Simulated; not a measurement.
**Single-point calculation, with input and output: NbW**

NbW (Cmmm, 2 atoms in the cell), computed with DFT r2SCAN, scalar-relativistic, plane waves, PAW, no spin polarisation.

The structure derives from a Materials Project entry. It belongs to a series of runs on one base structure; here: bands on a fine mesh, Fermi surface.

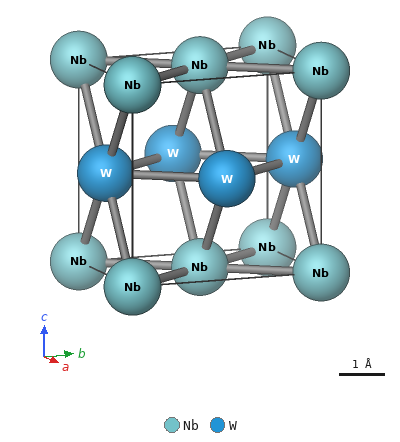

The structure (ball-and-stick view of the cell 2 times as large as that of the calculation, set on its symmetry axes, seen slightly off an axis). An atom can appear more than once, as a periodic image.

The input:
```yaml
crystal:
  lattice:
    - [1.6174294118, -2.2736270867, 0.0]
    - [1.6174294118, 2.2736270867, 0.0]
    - [0.0, 0.0, 4.5984951238]
  atoms:
    - { symbol: Nb, position: [0.0, 0.0, 0.0] }
    - { symbol: W, position: [0.5, 0.5, 0.5] }
basis:
  ecutwfc: 500
  ecutrho_ratio: 4
kpoints:
  mp_grid: { grid: [12, 12, 8] }
hamiltonian:
  xc: r2scan
scf:
  occupations: { method: gaussian, width: 0.05 }
output:
  forces: true
  stress: true
  eigenvalues: true
  eigenstates:
    nscf_kmesh: { grid: [22, 22, 14] }
    de_dk: true
    e_range: [-2.5, 2.5]
  write_density: true
  write_potential: true
  elf: true
  volumetric_format: npy
```

Run as:
```bash
dft run input.yaml --threads 4 --pin off --max-ram 9216MiB --backend cpu --events-out ev --progress --plain --runs-dir out
```

Log:
```
Engine: dft, aarch64-unknown-linux-gnu
Pseudopotentials: kind: paw
Pseudopotential: Nb, paw, valence charge 13, recommended cutoff 500 eV (meta_gga), Nb.paw
Pseudopotential: W, paw, valence charge 14, recommended cutoff 500 eV (meta_gga), W.paw
Functional definition: r2SCAN
  parameter k0 = 0.174
  parameter k1 = 0.065
  parameter a1 = 4.9479
  exchange = r2scan_x(k0 = k0, k1 = k1, a1 = a1)
  correlation = r2scan_c
Crystal: 2 atoms, lattice volume = 33.821 Å³
Basis set: ecut = 500 eV, 865 PW (Γ), exchange–correlation on 96×96×144 points (64 copies of the dense FFT grid, shifted against one another)
Bands: 18, of which v1, the nominal top of the filled ones, is band 14 counted from 1 (13 counted from 0)
Symmetry: 8 space group operations
Space group: Cmmm (ITA 65), of the structure as read, at distance tolerance 3.2e-5 Å
k-points: 215 of 1152
Non-local potential: Nb, projectors of the file, l = 0: 3, l = 1: 2, l = 2: 2, l = 3: 1
Non-local potential: W, projectors of the file, l = 0: 3, l = 1: 2, l = 2: 2, l = 3: 1
PAW form: soft (Blöchl's): semilocal exchange-correlation on the pseudo side does not see the compensation charge
PAW frozen core: Nb, regenerated for the run's functional (the file was generated under x = pbe(κ = 0.804, μ = 0.2195149727645171), c = pbe(β = 0.06672455060314922))
PAW frozen core: W, regenerated for the run's functional (the file was generated under x = pbe(κ = 0.804, μ = 0.2195149727645171), c = pbe(β = 0.06672455060314922))
PAW one-centre angular grid: Nb, 590 points (default); XC on 160 Gauss nodes
PAW one-centre angular grid: W, 590 points (default); XC on 160 Gauss nodes
Initial density: superposition of atomic densities (neutral atoms: chi_scale 0, normalization atom), corrected by the library's trained network
Initial wavefunctions: pseudopotential atomic-orbital guess
Functional: x = r2scan, c = r2scan; τ floored in thin density (d = 2e-4 eV/Å³)
SCF iter   1: F=—  HF=-14961.018610 eV  |F-HF|=—  |Δ(HF+E_count)|=         —  Δρ=1.20e-2  dr2=1.09e-1  dr2_τ=6.15e-2  ethr=1.77e-3  ⟨swp⟩=5.5  Hψ=17962  notcnv=0
preconditioner: auto → none  [metal: Δε(μ)=0.013 eV  Ē_g=5.495 eV  σ=0.050 eV  W_gap=0.14  n_scr=6 (ndim 8)  ℏωp=21.2 eV  f_vac=0.000  D(μ)=1.20/eV (n_scr^D=6)  sad-step TF]
SCF iter   2: F=—  HF=-14961.018025 eV  |F-HF|=—  |Δ(HF+E_count)|=   5.85e-4  Δρ=3.79e-3  dr2=1.37e-3  dr2_τ=3.69e-3  ethr=4.05e-4  ⟨swp⟩=2.0  Hψ=6417  notcnv=0  defer=87
SCF iter   3: F=—  HF=-14961.019380 eV  |F-HF|=—  |Δ(HF+E_count)|=   1.36e-3  Δρ=1.89e-3  dr2=5.70e-4  dr2_τ=9.77e-5  ethr=5.08e-6  ⟨swp⟩=2.3  Hψ=5583  notcnv=0  defer=88
SCF iter   4: F=—  HF=-14961.019553 eV  |F-HF|=—  |Δ(HF+E_count)|=   1.72e-4  Δρ=3.26e-4  dr2=7.51e-5  dr2_τ=7.06e-6  ethr=2.11e-6  ⟨swp⟩=2.0  Hψ=4968  notcnv=0  defer=88
SCF iter   5: F=—  HF=-14961.019550 eV  |F-HF|=—  |Δ(HF+E_count)|=   3.04e-6  Δρ=7.17e-5  dr2=1.96e-6  dr2_τ=1.06e-7  ethr=2.78e-7  ⟨swp⟩=1.5  Hψ=4005  notcnv=0  defer=88
SCF iter   6: F=—  HF=-14961.019550 eV  |F-HF|=—  |Δ(HF+E_count)|=   2.49e-7  Δρ=2.04e-5  dr2=3.22e-7  dr2_τ=1.06e-8  ethr=7.25e-9  ⟨swp⟩=2.2  Hψ=4947  notcnv=0  defer=88
SCF iter   7: F=—  HF=-14961.019550 eV  |F-HF|=—  |Δ(HF+E_count)|=   1.50e-8  Δρ=4.92e-6  dr2=2.01e-8  dr2_τ=1.16e-9  ethr=1.19e-9  ⟨swp⟩=2.0  Hψ=4618  notcnv=0  defer=88
SCF iter   8: F=—  HF=-14961.019550 eV  |F-HF|=—  |Δ(HF+E_count)|=   1.12e-9  Δρ=9.66e-7  dr2=6.75e-10  dr2_τ=1.03e-11  ethr=7.44e-11  ⟨swp⟩=1.7  Hψ=4124  notcnv=0  defer=88
SCF iter   9: F=—  HF=-14961.019550 eV  |F-HF|=—  |Δ(HF+E_count)|=  5.09e-11  Δρ=1.39e-7  dr2=1.35e-11  dr2_τ=9.69e-13  ethr=2.50e-12  ⟨swp⟩=1.6  Hψ=4037  notcnv=0  defer=88
SCF iter  10: F=-14961.019550 eV  HF=-14961.019550 eV  |F-HF|=0.00e0  |Δ(HF+E_count)|=    0.00e0  Δρ=1.90e-8  dr2=4.70e-14  dr2_τ=7.89e-15  ethr=1.00e-12  ⟨swp⟩=7.0  Hψ=15733  notcnv=0
SCF 1 converged in 10 iterations: F = -14961.019550 eV  dr2 = 4.70e-14
  greatest PAW one-centre occupation: 1.000 electrons in one spin orbital (limit 2), on the Nb atom at site 0 (counted from 0), in its partial waves of l = 0
```

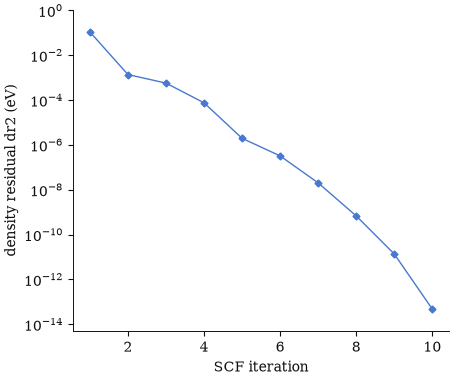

Convergence of the self-consistent field: density residual dr2 against the SCF iteration. The residual falls at every step.

```
NSCF: frozen V_eff on 1064 k-points
SCF converged after 10 iterations
Free energy (F): -14961.019550 eV
Harris-Foulkes:  -14961.019550 eV  (|F-HF|=0.00e0)
Internal energy: -14961.018069 eV  (E = F + TS)
E sigma→0 (E₀):  -14961.018810 eV
Entropy (-TS):   -0.001480 eV (-0.740 meV/atom)
Fermi energy:    19.622275 eV
--- Per-component energies (eV) ---
  E_band       = -178.930950
  E_kinetic    = 844.438627
  E_local      = -1302.778763  (includes V_loc(G=0)·N_el)
  E_nonlocal   = 120.767615
  E_hartree    = 434.164214
  E_xc         = -418.683115
  E_vxc        = -496.739794  (∫ρ·V_xc dr)
  E_paw        = -11683.316981  (= ΣΔE_a)
  E_vpaw       = -241.326540  (= ΣTr[D̂ρ^β])
  E_aug_tail   = -0.000044  (compensation charges beyond the density's cutoff)
  E_vtau       = 28.379521  (kinetic-family band-sum trace: ∫τ·v_τ [+ j·A + Jᵃ·Aᵃ] dr)
  E_ewald      = -2954.829244
  E_core_change = -0.780380  (= ΣΔE_core)
  E_smearing   = -0.001480  (= −TS)
  E_closure    = 0.000000  (closes the sum)
  Σ components = -14961.019550   (vs F -14961.019550, Δ=0.00e0)
--- Forces (eV/Å), atoms counted from 1 ---
  atom   1  Nb    -0.00000000     0.00000000     0.00000000
  atom   2  W      0.00000000     0.00000000     0.00000000
  max |Σ_I F_I| component: 6.11e-30 eV/Å
--- Stress (GPa, compression-positive) ---
       -3.244605       0.000000       0.000000
        0.000000      -1.627403       0.000000
        0.000000       0.000000      -1.793330
  P = ⅓ Tr σ = -2.2218 GPa (-22.218 kbar)
--- Band table (eV; the first three rows and the last of 215) ---
  k-point 0: bands = ["-55.6266", "-36.3698", "-19.3224", "-18.8971", "-18.6883", "-11.7016", "-11.1538", "-10.9105", "11.6463", "14.9856", "17.1765", "19.5541", "19.5907", "19.6563", "21.3481", "22.7628", "22.9034", "23.3696"]
  k-point 1: bands = ["-55.6266", "-36.3702", "-19.3154", "-18.8966", "-18.6883", "-11.7173", "-11.1555", "-10.9104", "11.8131", "15.0346", "17.2385", "19.4509", "19.5539", "19.8259", "20.8820", "22.6816", "22.8976", "23.3130"]
  k-point 2: bands = ["-55.6265", "-36.3712", "-19.2984", "-18.8955", "-18.6883", "-11.7551", "-11.1597", "-10.9104", "12.2721", "15.1347", "17.4145", "19.1779", "19.3926", "19.9615", "20.3249", "22.4133", "22.8868", "23.1635"]
  k-point 214: bands = ["-55.5231", "-36.0687", "-19.6715", "-19.3070", "-19.1006", "-12.4008", "-11.7800", "-11.4971", "15.7711", "16.3262", "17.0741", "17.2981", "19.7506", "20.3658", "20.4867", "21.5885", "25.7619", "26.3957"]
--- Fermi surface from the table of eigenstates, both spin states counted (twice the sheets' area in a run without spin) ---
  How far the three rows differ hints at the mesh's error and does not bound it.
  reading                E - E_F (eV)   area (Å⁻²)  resistivity times mean free path along x, y, z (Ω·m²), under one mean free path over the surface
  by tetrahedra               -0.0177       44.442  6.8203e-16  6.9535e-16  6.8642e-16
  by the states' slopes  not read: the table lacks a row of a band that the level cuts (widen output.eigenstates.e_range, raise output.eigenstates.top_band)
  on every second point       -0.0394       45.816  6.2735e-16  6.8716e-16  6.9121e-16
```

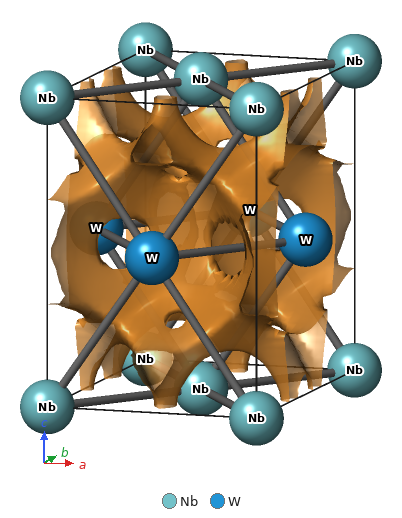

Isosurface of the ELF at 0.4 (orange), seen slightly off an axis. Core shells and regions of very low density are left out. Sticks mark near contacts. The outline is the cell set on symmetry axes. Values along the shortest contacts: Nb–Nb (2.79 Å): the ELF is about 0.25 at the midpoint (no shared electron pair). W–W (2.79 Å): the ELF is about 0.40 at the midpoint; no localised pair between them. In a PAW calculation such maps are meaningful between the atoms, not at the nuclei.

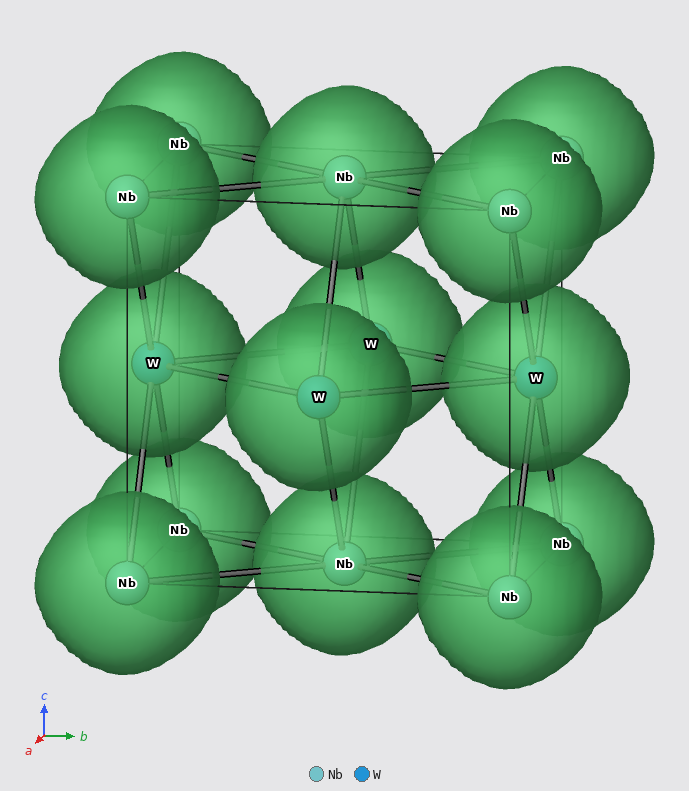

Isosurface of the valence pseudo-density at 0.5 e/Å³ (green), seen slightly off an axis. Sticks mark near contacts. The outline is the cell set on symmetry axes. At this value the density breaks into separate islands; it holds about 75 % of the electrons treated as valence (semicore included). It is pinched off along the Nb–Nb (2.79 Å), W–W (2.79 Å) and Nb–W (2.81 Å) contacts. On the grid the lowest density along these lines, outside the cores, is 0.32 e/Å³ (Nb–Nb, 2.79 Å), 0.38 e/Å³ (W–W, 2.79 Å) and 0.34 e/Å³ (Nb–W, 2.81 Å).

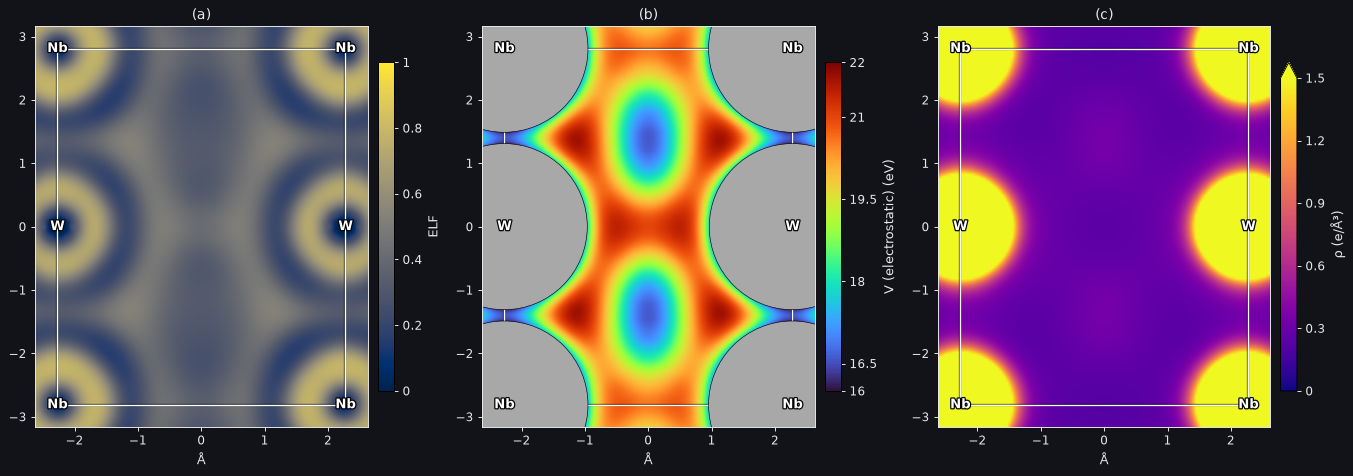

(a) electron localisation function; (b) electrostatic potential (local pseudopotential plus Hartree) felt by an electron; (c) valence pseudo-density on the (101) plane of the conventional cell. Grey discs, where drawn, cover atomic cores. The section cuts through Nb and W sites. Nb–W (2.81 Å): the density is about 0.34 e/Å³ at the midpoint; the ELF is about 0.30 at the midpoint; no shared electron pair. Away from the nuclei the density in this plane falls to 0.22 e/Å³ at its lowest. The strong features right at Nb and W lie inside the PAW spheres (semicore, d or f shells) and say nothing about bonding. Outside the cores the potential energy rises away from the atoms and is highest about 1.8 Å from the nearest atoms; outside the discs it spans about 6 eV, and its zero is arbitrary.

Summary:

```json
{"quantity": "outcome", "value": "converged"}
{"quantity": "space group (tolerance 0.01 Å)", "value": "Cmmm (65)"}
{"quantity": "electrons treated", "value": "27"}
{"quantity": "free energy", "value": "−14961.0195 eV"}
{"quantity": "Fermi energy", "value": "19.622 eV"}
{"quantity": "gap on the k-point mesh", "value": "none (metallic)"}
{"quantity": "pressure", "value": "−2.22 GPa"}
{"quantity": "largest force (length of the vector)", "value": "under 0.001 eV/Å"}
{"quantity": "hardware", "value": "4 threads of Arm Neoverse V1, 24 GiB of memory available, shared host"}
{"quantity": "wall time", "value": "15 s (CPU time 58 s)"}
{"quantity": "peak memory", "value": "0.75 GiB"}
```

Spin–orbit coupling is left out, which matters for W.
